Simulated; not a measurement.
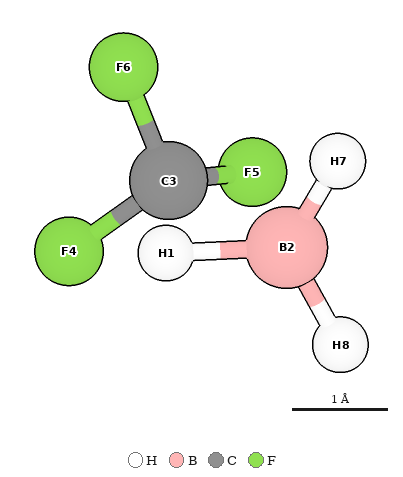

The structure as given in the input (ball-and-stick view, seen at a tilt; atoms are numbered from 1 in the order of the input). Bond lengths as drawn: B–H 1.14 to 1.27 Å and C–F 1.29 to 1.36 Å.

## CH₃BF₃: geometry relaxation

System: CH₃BF₃, multiplicity 2.
Method: UKS PBE0-D4/def2-TZVP.

The geometry is a transition state displaced along its imaginary mode. The reaction was set up to form H1–C3 and to break H1–B2 (atoms counted from 1 in the order of the input); sticks are drawn by distance alone. Figures and captions count atoms from 1; the log counts them from 0 in places.

The program's output
```
Functional definition: PBE0
  name "PBE0"
  cite "Adamo & Barone, J. Chem. Phys. 110, 6158 (1999) doi:10.1063/1.478522"
  cite "Perdew, Burke & Ernzerhof, Phys. Rev. Lett. 77, 3865 (1996) doi:10.1103/PhysRevLett.77.3865"
  parent pbe
  parameter a = 0.25
  parameter kappa = 0.804
  parameter beta = 0.06672455060314922
  exchange = (1 - a)*pbe_x(kappa = kappa, mu = beta*pi^2/3) + a*exact_x
  correlation = pbe_c(beta = beta)
949 factors; their error is unknown
mean field evaluation 1: about -9900.8797 eV, gradient 2.8e1 eV
mean field evaluation 2: about -9899.7889 eV, gradient 3.5e1 eV
mean field evaluation 4: about -9903.7534 eV, gradient 1.1e0 eV
mean field evaluation 8: about -9903.7630 eV, gradient 6.8e-2 eV
mean field evaluation 16: about -9903.7943 eV, gradient 4.5e-4 eV
mean field -9903.79430100 eV, -363.9577275288 hartree, gradient 4.9e-5 eV, S^2 0.754657; 0 other end points of the search recorded, 0 dependent functions left out
the calculation of the forces begins
reference -9903.79432744 eV, -363.9577285004 hartree; 21, 20 occupied and 152, 153 virtual orbitals, 949 factors
relax step   1: F+E_penalty+E_count = -9903.88447469 eV  Δ(F+E_penalty+E_count) = +0.000e0 eV  max|allowed force component| = 1.929e0 eV/Å  Δτ_max = 0.0000 Å  (31 SCF iters, accepted)
these checks for a lower state are left out or cut short: starts, cluster_reference, orbital_swaps, neighbouring_geometries, increment
949 factors; their error is unknown
mean field -9904.10415416 eV, -363.9691144224 hartree, gradient 6.0e-5 eV, S^2 0.754507; 0 other end points of the search recorded, 0 dependent functions left out
the calculation of the forces begins
reference -9904.10418023 eV, -363.9691153805 hartree; 21, 20 occupied and 152, 153 virtual orbitals, 949 factors
relax step   2: F+E_penalty+E_count = -9904.19500225 eV  Δ(F+E_penalty+E_count) = -3.105e-1 eV  max|allowed force component| = 1.292e0 eV/Å  Δτ_max = 0.1088 Å  (35 SCF iters, accepted)
these checks for a lower state are left out or cut short: starts, cluster_reference, orbital_swaps, neighbouring_geometries, increment
949 factors; their error is unknown
mean field evaluation 32: about -9904.2012 eV, gradient 4.4e-5 eV
mean field -9904.20121543 eV, -363.9726813584 hartree, gradient 4.4e-5 eV, S^2 0.754682; 0 other end points of the search recorded, 0 dependent functions left out
the calculation of the forces begins
reference -9904.20124102 eV, -363.9726822989 hartree; 21, 20 occupied and 152, 153 virtual orbitals, 949 factors
relax step   3: F+E_penalty+E_count = -9904.29198174 eV  Δ(F+E_penalty+E_count) = -9.698e-2 eV  max|allowed force component| = 5.102e-1 eV/Å  Δτ_max = 0.1672 Å  (37 SCF iters, accepted)
these checks for a lower state are left out or cut short: starts, cluster_reference, orbital_swaps, neighbouring_geometries, increment
949 factors; their error is unknown
mean field -9904.23910190 eV, -363.9740736605 hartree, gradient 1.6e-5 eV, S^2 0.754420; 0 other end points of the search recorded, 0 dependent functions left out
the calculation of the forces begins
reference -9904.23912744 eV, -363.9740745990 hartree; 21, 20 occupied and 152, 153 virtual orbitals, 949 factors
relax step   4: F+E_penalty+E_count = -9904.32996101 eV  Δ(F+E_penalty+E_count) = -3.798e-2 eV  max|allowed force component| = 2.223e-1 eV/Å  Δτ_max = 0.0657 Å  (36 SCF iters, accepted)
these checks for a lower state are left out or cut short: starts, cluster_reference, orbital_swaps, neighbouring_geometries, increment
949 factors; their error is unknown
mean field -9904.25349042 eV, -363.9746024290 hartree, gradient 4.6e-5 eV, S^2 0.754348; 0 other end points of the search recorded, 0 dependent functions left out
the calculation of the forces begins
reference -9904.25351597 eV, -363.9746033677 hartree; 21, 20 occupied and 152, 153 virtual orbitals, 949 factors
relax step   5: F+E_penalty+E_count = -9904.34441642 eV  Δ(F+E_penalty+E_count) = -1.446e-2 eV  max|allowed force component| = 4.340e-2 eV/Å  Δτ_max = 0.0961 Å  (34 SCF iters, accepted)
these checks for a lower state are left out or cut short: starts, cluster_reference, orbital_swaps, neighbouring_geometries, increment
949 factors; their error is unknown
mean field -9904.18491726 eV, -363.9720824116 hartree, gradient 4.9e-5 eV, S^2 0.754529; 0 other end points of the search recorded, 0 dependent functions left out
the calculation of the forces begins
reference -9904.18494291 eV, -363.9720833544 hartree; 21, 20 occupied and 152, 153 virtual orbitals, 949 factors
relax step   6: F+E_penalty+E_count = -9904.27544250 eV  Δ(F+E_penalty+E_count) = +6.897e-2 eV  max|allowed force component| = 1.553e0 eV/Å  Δτ_max = 0.0761 Å  (36 SCF iters, rejected (line search))
these checks for a lower state are left out or cut short: starts, cluster_reference, orbital_swaps, neighbouring_geometries, increment
949 factors; their error is unknown
mean field -9904.25498799 eV, -363.9746574637 hartree, gradient 1.8e-5 eV, S^2 0.754383; 0 other end points of the search recorded, 0 dependent functions left out
the calculation of the forces begins
reference -9904.25501356 eV, -363.9746584033 hartree; 21, 20 occupied and 152, 153 virtual orbitals, 949 factors
relax step   7: F+E_penalty+E_count = -9904.34588055 eV  Δ(F+E_penalty+E_count) = -1.464e-3 eV  max|allowed force component| = 5.639e-2 eV/Å  Δτ_max = 0.0369 Å  (36 SCF iters, accepted)
these checks for a lower state are left out or cut short: starts, cluster_reference, orbital_swaps, neighbouring_geometries, increment
949 factors; their error is unknown
mean field evaluation 64: about -9904.2551 eV, gradient 7.6e-4 eV
mean field -9904.25513700 eV, -363.9746629393 hartree, gradient 2.6e-5 eV, S^2 0.754384; 0 other end points of the search recorded, 0 dependent functions left out
the calculation of the forces begins
reference -9904.25516256 eV, -363.9746638787 hartree; 21, 20 occupied and 152, 153 virtual orbitals, 949 factors
relax step   8: F+E_penalty+E_count = -9904.34604420 eV  Δ(F+E_penalty+E_count) = -1.636e-4 eV  max|allowed force component| = 3.512e-2 eV/Å  Δτ_max = 0.0033 Å  (29 SCF iters, accepted)
these checks for a lower state are left out or cut short: starts, cluster_reference, orbital_swaps, neighbouring_geometries, increment
949 factors; their error is unknown
mean field -9904.25522952 eV, -363.9746663396 hartree, gradient 2.0e-5 eV, S^2 0.754393; 0 other end points of the search recorded, 0 dependent functions left out
the calculation of the forces begins
reference -9904.25525507 eV, -363.9746672786 hartree; 21, 20 occupied and 152, 153 virtual orbitals, 949 factors
relax step   9: F+E_penalty+E_count = -9904.34613668 eV  Δ(F+E_penalty+E_count) = -9.248e-5 eV  max|allowed force component| = 1.036e-2 eV/Å  Δτ_max = 0.0042 Å  (37 SCF iters, accepted)
these checks for a lower state are left out or cut short: starts, cluster_reference, orbital_swaps, neighbouring_geometries, increment
949 factors; their error is unknown
mean field -9904.25523924 eV, -363.9746666969 hartree, gradient 8.7e-6 eV, S^2 0.754396; 0 other end points of the search recorded, 0 dependent functions left out
the calculation of the forces begins
reference -9904.25526480 eV, -363.9746676359 hartree; 21, 20 occupied and 152, 153 virtual orbitals, 949 factors
relax step  10: F+E_penalty+E_count = -9904.34615134 eV  Δ(F+E_penalty+E_count) = -1.467e-5 eV  max|allowed force component| = 4.560e-3 eV/Å  Δτ_max = 0.0017 Å  (31 SCF iters, accepted)
949 factors; their error is unknown
mean field evaluation 96: about -9904.2552 eV, gradient 6.4e-4 eV
```

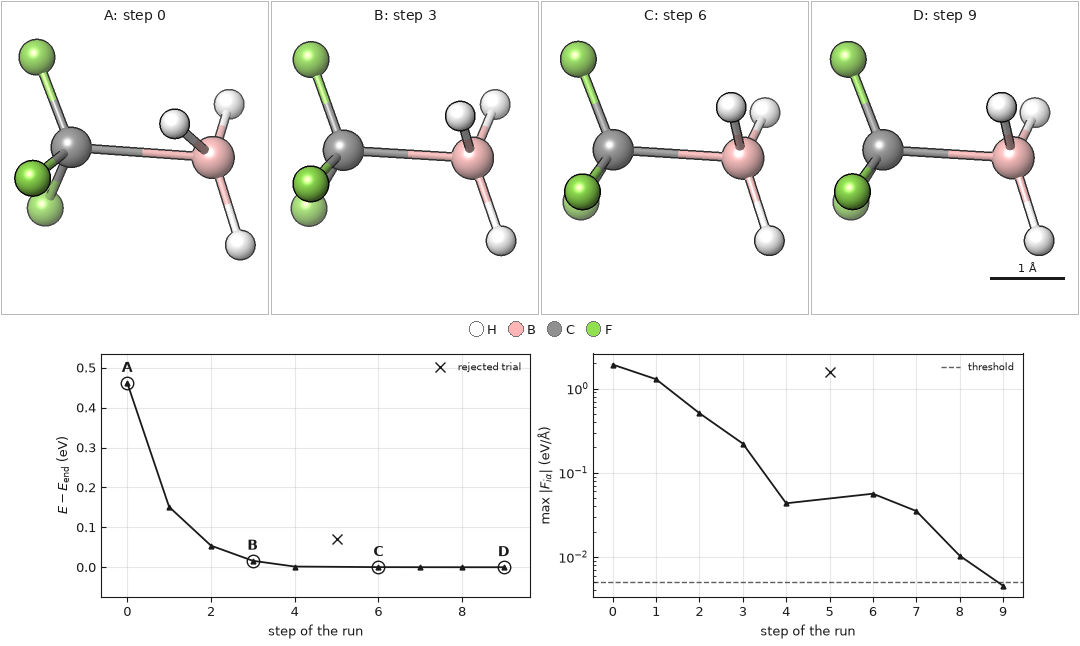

Frames of the relaxation (ball-and-stick view, seen at a tilt) above the curves, on which the letters mark them (the first geometry is step 0 here and step 1 in the log).

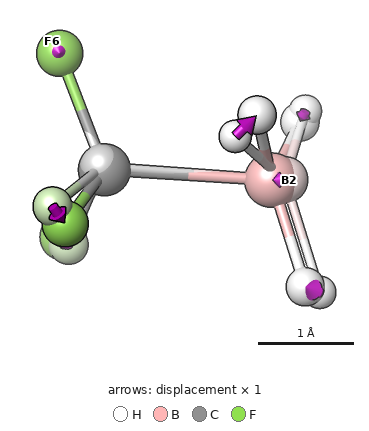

Start (faint) and end (solid) with the displacements as pink arrows, at true length (ball-and-stick view, seen at a tilt). The two geometries are laid on each other by the best rigid fit. The largest move after the best rigid fit is that of H1, 0.32 Å. Largest moves by element: H 0.32 Å, F 0.25 Å, B 0.15 Å, C 0.06 Å. Distances before and after: B2–C3 1.960 → 1.783 Å, B2–H8 1.243 → 1.191 Å, B2–H7 1.145 → 1.191 Å, C3–F4 1.359 → 1.316 Å. Among the angles that change: H1–B2–C3 54.7° → 74.3°, B2–C3–F4 120.8° → 113.7°, B2–C3–F5 95.3° → 100.5°. Over 9 geometry steps the energy falls by 0.462 eV. The largest force component goes from 1.9 to 0.0046 eV/Å. The line search rejected the trial step at point 5 (counted from 0) and went back. (Atoms are counted from 1 in the order of the input.)

```
mean field -9904.25523924 eV, -363.9746666969 hartree, gradient 9.7e-6 eV, S^2 0.754396; 1 other end points of the search recorded, 0 dependent functions left out
the calculation of the forces begins
reference -9904.25526480 eV, -363.9746676359 hartree; 21, 20 occupied and 152, 153 virtual orbitals, 949 factors
Total energy: -9904.34617690 eV, -363.9780085939 hartree
Atom 0 at     0.289238    -0.302157     1.292972 Å, force     0.003639    -0.001018    -0.002362 eV/Å
Atom 1 at     0.861953    -0.465423     0.191868 Å, force    -0.003113     0.001977     0.002048 eV/Å
Atom 2 at    -0.670692     0.365919    -0.179457 Å, force     0.002964    -0.003548     0.001665 eV/Å
Atom 3 at    -1.740240    -0.339167     0.120007 Å, force    -0.002875    -0.004019    -0.000597 eV/Å
Atom 4 at    -0.573808     0.472117    -1.502414 Å, force    -0.001060     0.001662    -0.003419 eV/Å
Atom 5 at    -0.759923     1.569019     0.345169 Å, force     0.002400     0.004560     0.000325 eV/Å
Atom 6 at     1.770433     0.272936    -0.025154 Å, force    -0.001691    -0.001111     0.001175 eV/Å
Atom 7 at     0.823038    -1.573144    -0.242890 Å, force    -0.000264     0.001496     0.001164 eV/Å
Dipole moment:    -0.072122     0.025712     0.096395 e Å
```

Trajectory as extended XYZ (Å, eV, eV/Å), 10 frames, from step=1 to step=10
```
8
Properties=species:S:1:pos:R:3:forces:R:3 step=1 energy=-9903.88448
H     0.0754   -0.3511    1.0590    0.9127  -0.4349   0.3234
B     1.0054   -0.5027    0.2014   -1.9288  -1.4222  -0.0685
C    -0.7103    0.3829   -0.1338   -0.5523  -0.1897   1.0209
F    -1.8766   -0.1849    0.2705    1.2093   0.2883  -0.3785
F    -0.6295    0.3151   -1.4243   -0.3266   0.2472  -1.3310
F    -0.7154    1.6407    0.2872    0.1971  -0.4294  -0.2245
H     1.8065    0.3093    0.1032    0.7086   0.9160   0.0358
H     1.0444   -1.6092   -0.3631   -0.2199   1.0246   0.6225
8
Properties=species:S:1:pos:R:3:forces:R:3 step=2 energy=-9904.19500
H     0.1223   -0.3906    1.1336    0.5199  -0.2052   0.3227
B     0.9553   -0.4909    0.2081   -1.2921  -0.1147  -0.2410
C    -0.6723    0.3670   -0.1844   -0.4248  -0.2141   0.7763
F    -1.7874   -0.2309    0.2685    0.6431   0.1876  -0.4573
F    -0.6827    0.3546   -1.4981   -0.0431   0.1208  -0.2981
F    -0.6579    1.6057    0.2764    0.1150  -0.1680  -0.2825
H     1.7725    0.3488    0.1291    0.3408   0.1446  -0.0002
H     0.9502   -1.5637   -0.3331    0.1410   0.2490   0.1802
8
Properties=species:S:1:pos:R:3:forces:R:3 step=3 energy=-9904.29198
H     0.2270   -0.4318    1.2573   -0.0700   0.1351  -0.1440
B     0.8549   -0.4497    0.1589    0.3227   0.2311   0.2067
C    -0.6626    0.3642   -0.2148   -0.2236  -0.1431   0.5102
F    -1.7404   -0.2661    0.2244   -0.0562   0.0176  -0.2063
F    -0.7068    0.4039   -1.5446    0.2053  -0.0230   0.1607
F    -0.6479    1.5895    0.2661   -0.0498   0.1669  -0.1324
H     1.7664    0.3346    0.1352   -0.1913  -0.2207  -0.1791
H     0.9095   -1.5444   -0.2823    0.0628  -0.1639  -0.2157
8
Properties=species:S:1:pos:R:3:forces:R:3 step=4 energy=-9904.32996
H     0.2181   -0.4081    1.2579    0.0692   0.0301  -0.0601
B     0.8644   -0.4572    0.1757    0.0443   0.0746   0.0975
C    -0.6638    0.3610   -0.1856   -0.2223  -0.0172   0.1519
F    -1.7605   -0.2653    0.2084    0.1175   0.0258  -0.0855
F    -0.6494    0.3881   -1.5168    0.0903   0.0279   0.0321
F    -0.6699    1.5943    0.2781   -0.0119  -0.0041  -0.0504
H     1.7593    0.3310    0.0869   -0.0979  -0.1065  -0.0562
H     0.9018   -1.5438   -0.3046    0.0109  -0.0305  -0.0293
8
Properties=species:S:1:pos:R:3:forces:R:3 step=5 energy=-9904.34442
H     0.2621   -0.3255    1.2801    0.0434  -0.0116  -0.0056
B     0.8581   -0.4615    0.1828    0.0338  -0.0089   0.0409
C    -0.6650    0.3623   -0.1763    0.0135  -0.0029  -0.0321
F    -1.7412   -0.3238    0.1454   -0.0405   0.0151  -0.0055
F    -0.5870    0.4473   -1.5040   -0.0069   0.0174   0.0022
F    -0.7303    1.5754    0.3299   -0.0422   0.0098   0.0028
H     1.7625    0.2922    0.0027   -0.0053  -0.0230  -0.0110
H     0.8409   -1.5663   -0.2604    0.0042   0.0042   0.0084
8
Properties=species:S:1:pos:R:3:forces:R:3 step=6 energy=-9904.27544 accepted=F
H     0.3259   -0.2919    1.3044   -0.2095   0.1293   0.2275
B     0.8813   -0.4642    0.2101   -0.0360  -0.2828  -0.5816
C    -0.6550    0.3443   -0.1755   -1.5528   0.8491  -0.2684
F    -1.7803   -0.3165    0.0869    0.7578  -0.3890   0.1359
F    -0.5898    0.4964   -1.5018    0.4873  -0.3084   0.1418
F    -0.8008    1.5541    0.3476    0.5634  -0.1308   0.1719
H     1.7985    0.2529   -0.0413   -0.0463   0.0284   0.1015
H     0.8201   -1.5749   -0.2304    0.0361   0.1043   0.0713
8
Properties=species:S:1:pos:R:3:forces:R:3 step=7 energy=-9904.34588
H     0.2863   -0.2990    1.2884    0.0052  -0.0040   0.0037
B     0.8604   -0.4641    0.1859    0.0018  -0.0077   0.0169
C    -0.6689    0.3641   -0.1764   -0.0247   0.0322  -0.0564
F    -1.7413   -0.3404    0.1198    0.0396   0.0262   0.0015
F    -0.5730    0.4733   -1.5017   -0.0077  -0.0060   0.0448
F    -0.7594    1.5691    0.3475   -0.0030  -0.0485  -0.0079
H     1.7717    0.2729   -0.0244   -0.0089  -0.0040  -0.0014
H     0.8242   -1.5759   -0.2391   -0.0023   0.0118  -0.0012
8
Properties=species:S:1:pos:R:3:forces:R:3 step=8 energy=-9904.34604
H     0.2879   -0.2989    1.2913    0.0086  -0.0040  -0.0082
B     0.8605   -0.4644    0.1882   -0.0012  -0.0039   0.0164
C    -0.6683    0.3644   -0.1774   -0.0267   0.0223  -0.0351
F    -1.7394   -0.3409    0.1188    0.0084  -0.0006   0.0058
F    -0.5721    0.4737   -1.5016    0.0018  -0.0048   0.0164
F    -0.7603    1.5680    0.3472    0.0047  -0.0096   0.0035
H     1.7703    0.2727   -0.0264    0.0020  -0.0017   0.0010
H     0.8215   -1.5745   -0.2401    0.0024   0.0023   0.0002
8
Properties=species:S:1:pos:R:3:forces:R:3 step=9 energy=-9904.34614
H     0.2901   -0.3020    1.2930   -0.0029   0.0013  -0.0011
B     0.8609   -0.4649    0.1906   -0.0001  -0.0018   0.0104
C    -0.6700    0.3654   -0.1789   -0.0078   0.0040  -0.0022
F    -1.7402   -0.3395    0.1194    0.0024  -0.0013   0.0005
F    -0.5727    0.4722   -1.5022   -0.0020   0.0008  -0.0009
F    -0.7598    1.5687    0.3456    0.0017  -0.0002   0.0003
H     1.7693    0.2731   -0.0255    0.0078   0.0043  -0.0026
H     0.8224   -1.5730   -0.2419    0.0008  -0.0072  -0.0044
8
Properties=species:S:1:pos:R:3:forces:R:3 step=10 energy=-9904.34615
H     0.2892   -0.3022    1.2930    0.0036  -0.0010  -0.0024
B     0.8620   -0.4654    0.1919   -0.0031   0.0020   0.0020
C    -0.6707    0.3659   -0.1795    0.0030  -0.0035   0.0017
F    -1.7402   -0.3392    0.1200   -0.0029  -0.0040  -0.0006
F    -0.5738    0.4721   -1.5024   -0.0011   0.0017  -0.0034
F    -0.7599    1.5690    0.3452    0.0024   0.0046   0.0003
H     1.7704    0.2729   -0.0252   -0.0017  -0.0011   0.0012
H     0.8230   -1.5731   -0.2429   -0.0003   0.0015   0.0012
```

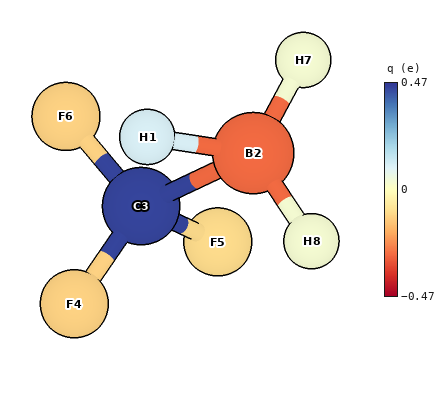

Mulliken charges, as the colour of each atom (ball-and-stick view, seen at a tilt; atoms are numbered from 1 in the order of the input; Mulliken charges depend strongly on the basis). By element: H +0.03 to +0.11, B −0.28, C +0.45 and F −0.12 to −0.10 e.

The run was set up as follows.

The input
```yaml
crystal:
  periodic: [false, false, false]
  atoms:
    - {symbol: H, position_ang: [0.075448, -0.351073, 1.059012]}
    - {symbol: B, position_ang: [1.005378, -0.502688, 0.201389]}
    - {symbol: C, position_ang: [-0.710345, 0.382911, -0.133829]}
    - {symbol: F, position_ang: [-1.876564, -0.184917, 0.270531]}
    - {symbol: F, position_ang: [-0.629464, 0.315066, -1.424330]}
    - {symbol: F, position_ang: [-0.715411, 1.640695, 0.287219]}
    - {symbol: H, position_ang: [1.806544, 0.309316, 0.103212]}
    - {symbol: H, position_ang: [1.044414, -1.609209, -0.363104]}
basis:
  gaussian: {orbitals: def2-TZVP}
magnetization: {spin_polarized: true, initial_magnetization: 1}
hamiltonian: {xc: pbe0, dispersion: d4}
relax: {f_tol: 0.005, max_steps: 200}
```

Launched with:
```bash
dft run in.yaml --threads 8 --pin off --events-out ev --progress --plain --max-ram 19148MiB
```

Key numbers

| quantity | value |
| --- | --- |
| outcome | converged |
| total energy | −9904.3462 eV |
| mean-field energy | −9904.2553 eV |
| dispersion energy | −0.0909 eV |
| ⟨S²⟩ | 0.754 |
| SCF solution under orbital rotations | stable |
| largest force (length of the vector) at the end | 0.005 eV/Å |
| dipole moment | 0.59 D |
| hardware | 8 threads of Arm Neoverse V1, 23 GiB of memory available, shared host |
| wall time | 20 s (CPU time 2.3 min) |
| peak memory | 0.45 GiB |
